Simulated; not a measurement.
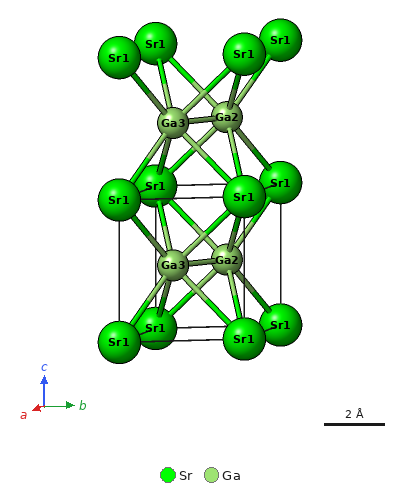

Figure 1. The structure as given in the input (ball-and-stick view of the cell of the calculation, repeated 1 × 1 × 2, seen slightly off an axis; atoms are numbered from 1 in the order of the input). Near neighbours in the crystal (not all of them lie inside the picture): Sr has 12 Ga at 3.46 Å; Ga has 3 Ga at 2.49 Å and 6 Sr at 3.46 Å.

## SrGa2 (charge −0.5): single-point calculation

- system: SrGa2 (P6/mmm, 3 atoms in the cell, total charge −0.5)
- method: DFT LDA, scalar-relativistic, plane waves, PAW, no spin polarisation

The structure derives from a Materials Project entry. Figures and captions count atoms from 1; the log counts them from 0 in places.

**The program's output**
```
Engine: dft, aarch64-unknown-linux-gnu
Pseudopotentials: kind: paw
Pseudopotential: Sr, paw, valence charge 10, recommended cutoff 420 eV (normal), Sr.paw
Pseudopotential: Ga, paw, valence charge 13, recommended cutoff 420 eV (normal), Ga.paw
Functional definition: SPW92
  exchange = slater_x
  correlation = pw_c
Crystal: 3 atoms, lattice volume = 77.151 Å³
Basis set: ecut = 420 eV, 1499 PW (Γ)
Bands: 23, of which v1, the nominal top of the filled ones, is band 18 counted from 1 (17 counted from 0)
Symmetry: 24 space group operations
Space group: P6/mmm (ITA 191), of the structure as read, at distance tolerance 4.3e-5 Å
k-points: 60 of 648
Non-local potential: Sr, projectors of the file, l = 0: 3, l = 1: 2, l = 2: 2
Non-local potential: Ga, projectors of the file, l = 0: 2, l = 1: 2, l = 2: 3, l = 3: 1
PAW form: soft (Blöchl's): semilocal exchange-correlation on the pseudo side does not see the compensation charge
PAW frozen core: Sr, regenerated for the run's functional, and the local potential with it (the file was generated under x = pbe(κ = 0.804, μ = 0.2195149727645171), c = pbe(β = 0.06672455060314922))
PAW frozen core: Ga, regenerated for the run's functional, and the local potential with it (the file was generated under x = pbe(κ = 0.804, μ = 0.2195149727645171), c = pbe(β = 0.06672455060314922))
PAW one-centre angular grid: Sr, 110 points (default); XC on 64 Gauss nodes
PAW one-centre angular grid: Ga, 590 points (default); XC on 64 Gauss nodes
Initial density: superposition of atomic densities (neutral atoms scaled as one to the charged cell's electrons: chi_scale 0, normalization atom), corrected by the library's trained network
Initial wavefunctions: pseudopotential atomic-orbital guess
Functional: x = slater, c = lda
SCF iter   1: F=—  HF=-10856.691732 eV  |F-HF|=—  |Δ(HF+E_count)|=         —  Δρ=5.86e-2  dr2=1.87e0  ethr=1.77e-3  ⟨swp⟩=7.0  Hψ=7750  notcnv=0
preconditioner: auto → Kerker (q_TF=auto, 2.408 Å⁻¹)  [metal: Δε(μ)=0.039 eV  Ē_g=13.850 eV  σ=0.050 eV  W_gap=0.38  n_scr=20 (ndim 8)  ℏωp=24.8 eV  f_vac=0.000  D(μ)=1.35/eV (n_scr^D=8)]
SCF iter   2: F=—  HF=-10856.094709 eV  |F-HF|=—  |Δ(HF+E_count)|=   5.97e-1  Δρ=1.51e-2  dr2=2.96e-1  ethr=1.77e-3  ⟨swp⟩=2.1  Hψ=2978  notcnv=0  defer=33
SCF iter   3: F=—  HF=-10855.958529 eV  |F-HF|=—  |Δ(HF+E_count)|=   1.36e-1  Δρ=1.08e-2  dr2=1.55e-1  ethr=8.10e-4  ⟨swp⟩=2.0  Hψ=2433  notcnv=0  defer=33
SCF iter   4: F=—  HF=-10855.917309 eV  |F-HF|=—  |Δ(HF+E_count)|=   4.12e-2  Δρ=3.68e-3  dr2=1.32e-2  ethr=4.25e-4  ⟨swp⟩=2.2  Hψ=2471  notcnv=0  defer=33
SCF iter   5: F=—  HF=-10855.918052 eV  |F-HF|=—  |Δ(HF+E_count)|=   7.43e-4  Δρ=7.22e-4  dr2=6.99e-4  ethr=3.63e-5  ⟨swp⟩=2.4  Hψ=2427  notcnv=0  defer=33
SCF iter   6: F=—  HF=-10855.917871 eV  |F-HF|=—  |Δ(HF+E_count)|=   1.81e-4  Δρ=3.04e-4  dr2=6.78e-5  ethr=1.92e-6  ⟨swp⟩=2.5  Hψ=2320  notcnv=0  defer=33
SCF iter   7: F=—  HF=-10855.917873 eV  |F-HF|=—  |Δ(HF+E_count)|=   1.34e-6  Δρ=4.95e-5  dr2=3.56e-6  ethr=1.86e-7  ⟨swp⟩=2.2  Hψ=1750  notcnv=0  defer=33
SCF iter   8: F=—  HF=-10855.917872 eV  |F-HF|=—  |Δ(HF+E_count)|=   5.65e-7  Δρ=1.78e-5  dr2=2.06e-7  ethr=9.75e-9  ⟨swp⟩=2.0  Hψ=2285  notcnv=0  defer=33
SCF iter   9: F=-10855.917872 eV  HF=-10855.917872 eV  |F-HF|=5.35e-10  |Δ(HF+E_count)|=   4.90e-8  Δρ=2.83e-6  dr2=8.26e-9  ethr=2.74e-10  ⟨swp⟩=8.8  Hψ=6909  notcnv=0
SCF 1 converged in 9 iterations: F = -10855.917872 eV  dr2 = 8.26e-9
  greatest PAW one-centre occupation: 0.994 electrons in one spin orbital (limit 2), on the Ga atom at site 2 (counted from 0), in its partial waves of l = 2
```

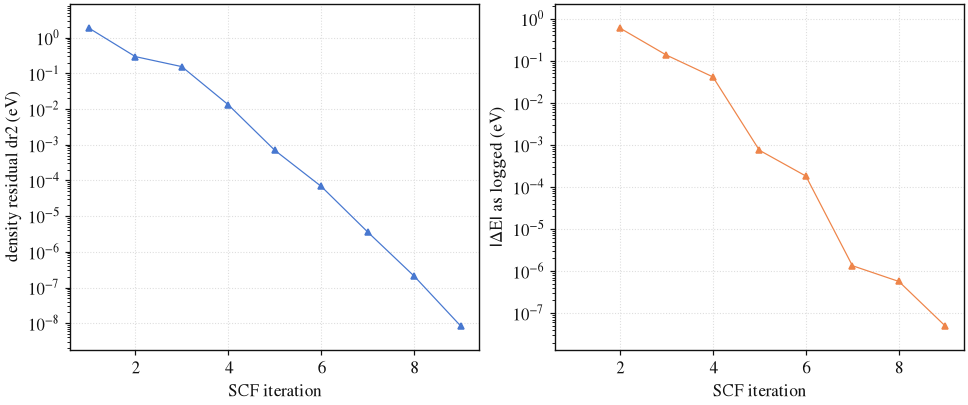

Figure 2. Convergence of the self-consistent field: density residual dr2 and size of the energy change against the SCF iteration. The residual falls at every step.

```
SCF converged after 9 iterations
Free energy (F): -10855.917872 eV
Harris-Foulkes:  -10855.917872 eV  (|F-HF|=5.35e-10)
Internal energy: -10855.916290 eV  (E = F + TS)
E sigma→0 (E₀):  -10855.917081 eV
Entropy (-TS):   -0.001582 eV (-0.527 meV/atom)
Fermi energy:    8.027595 eV
--- Per-component energies (eV) ---
  E_band       = -210.482637
  E_kinetic    = 483.082543
  E_local      = -4973.334481  (includes V_loc(G=0)·N_el)
  E_nonlocal   = 1055.190055
  E_hartree    = 2186.202385
  E_xc         = -314.440983
  E_vxc        = -285.606092  (∫ρ·V_xc dr)
  E_paw        = -6417.562620  (= ΣΔE_a)
  E_vpaw       = -862.219261  (= ΣTr[D̂ρ^β])
  E_aug_tail   = -0.000244  (compensation charges beyond the density's cutoff)
  E_ewald      = -2878.804041
  E_core_change = 3.751095  (= ΣΔE_core)
  E_smearing   = -0.001582  (= −TS)
  E_closure    = 0.000000  (closes the sum)
  E_deformation_potential = -7.397192  (in the stress; not in F)
  Σ components = -10855.917872   (vs F -10855.917872, Δ=0.00e0)
--- Forces (eV/Å), atoms counted from 1 ---
  atom   1  Sr    -0.00000000     0.00000000     0.00000000
  atom   2  Ga    -0.00000000    -0.00000000    -0.00000000
  atom   3  Ga    -0.00000000     0.00000000     0.00000000
  max |Σ_I F_I| component: 3.70e-17 eV/Å
--- Stress (GPa, compression-positive) ---
       -7.409364      -0.000000       0.000000
       -0.000000      -7.409364       0.000000
        0.000000       0.000000      -9.179405
  P = ⅓ Tr σ = -7.9994 GPa (-79.994 kbar)
--- Band table (eV; the first three rows and the last of 60) ---
  k-point 0: bands = ["-27.6002", "-9.6880", "-9.5866", "-9.5866", "-6.9378", "-6.8566", "-6.8566", "-6.8304", "-6.8304", "-6.6812", "-6.6812", "-6.6036", "-6.6036", "-6.5693", "-1.2669", "6.9757", "7.8996", "7.8996", "7.9604", "8.7448", "11.8871", "11.8871", "12.1409"]
  k-point 1: bands = ["-27.6000", "-9.6987", "-9.5861", "-9.5861", "-6.9370", "-6.8565", "-6.8565", "-6.8307", "-6.8307", "-6.6821", "-6.6821", "-6.6027", "-6.6027", "-6.5688", "-1.1903", "6.1570", "7.9759", "7.9759", "8.7932", "8.7999", "11.1465", "11.1465", "12.2749"]
  k-point 2: bands = ["-27.5995", "-9.7243", "-9.5849", "-9.5849", "-6.9353", "-6.8565", "-6.8565", "-6.8315", "-6.8315", "-6.6841", "-6.6841", "-6.6005", "-6.6005", "-6.5676", "-0.9916", "5.1461", "8.1888", "8.1888", "8.9472", "9.8650", "10.5232", "10.5232", "11.5987"]
  k-point 59: bands = ["-27.5886", "-9.7060", "-9.6980", "-9.6980", "-7.0912", "-6.9188", "-6.9188", "-6.8765", "-6.7167", "-6.7167", "-6.5828", "-6.5828", "-6.5650", "-6.3955", "1.7055", "1.7055", "5.3743", "7.2001", "7.2001", "10.7382", "12.4484", "12.4484", "12.7868"]
--- Bader charges: 3 sites ---
  site symbol  charge [e]  shift [e]
     0     Sr      1.1414     0.0000
     1     Ga     -0.8209     0.0000
     2     Ga     -0.8205     0.0000
  estimated error of the sums over rays = 3.1e-4 e
```

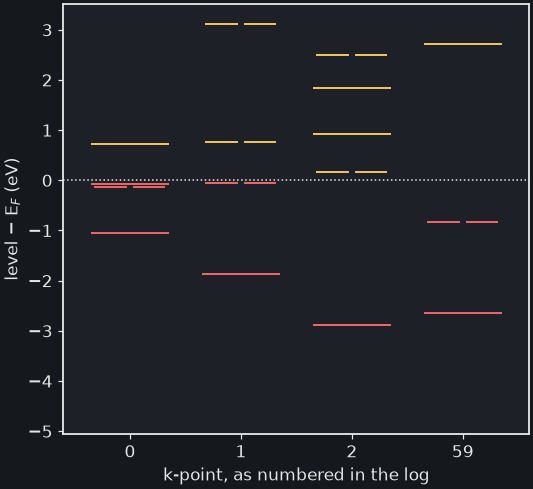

Figure 3. Kohn–Sham levels near the Fermi level (dotted) at the few k-points that the log prints; levels within 0.02 eV of each other stand side by side. The system is metallic on the full mesh.

This output came from the following input.

**Input file**
```yaml
crystal:
  lattice:
    - [4.3078587094, 0.0, 0.0]
    - [-2.1539293547, 3.7307150782, 0.0]
    - [0.0, 0.0, 4.80054429]
  atoms:
    - { symbol: Sr, position: [0.0, 0.0, 0.0] }
    - { symbol: Ga, position: [0.33333333, 0.66666667, 0.5] }
    - { symbol: Ga, position: [0.66666667, 0.33333333, 0.5] }
total_charge: -0.5
basis:
  ecutwfc: 420
  fft_grid_basis: typed
kpoints:
  mp_grid: { grid: [9, 9, 8] }
hamiltonian:
  xc: lda
scf:
  occupations: { method: gaussian, width: 0.05 }
output:
  forces: true
  stress: true
  eigenvalues: true
  bader: true
  write_density: true
  volumetric_format: npy
```

Command:
```bash
dft run input.yaml --threads 1 --pin off --max-ram 2560MiB --backend cpu --events-out ev --progress --plain --runs-dir out
```

**Summary**

| quantity | value |
| --- | --- |
| outcome | converged |
| space group (tolerance 0.01 Å) | P6/mmm (191) |
| electrons treated | 36.500 |
| free energy | −10855.9179 eV |
| Fermi energy | 8.028 eV |
| gap on the k-point mesh | none (metallic) |
| pressure | −8.00 GPa |
| largest force (length of the vector) | under 0.001 eV/Å |
| hardware | 1 thread of Arm Neoverse V1, 24 GiB of memory available, shared host |
| wall time | 21 s |
| peak memory | 0.36 GiB |
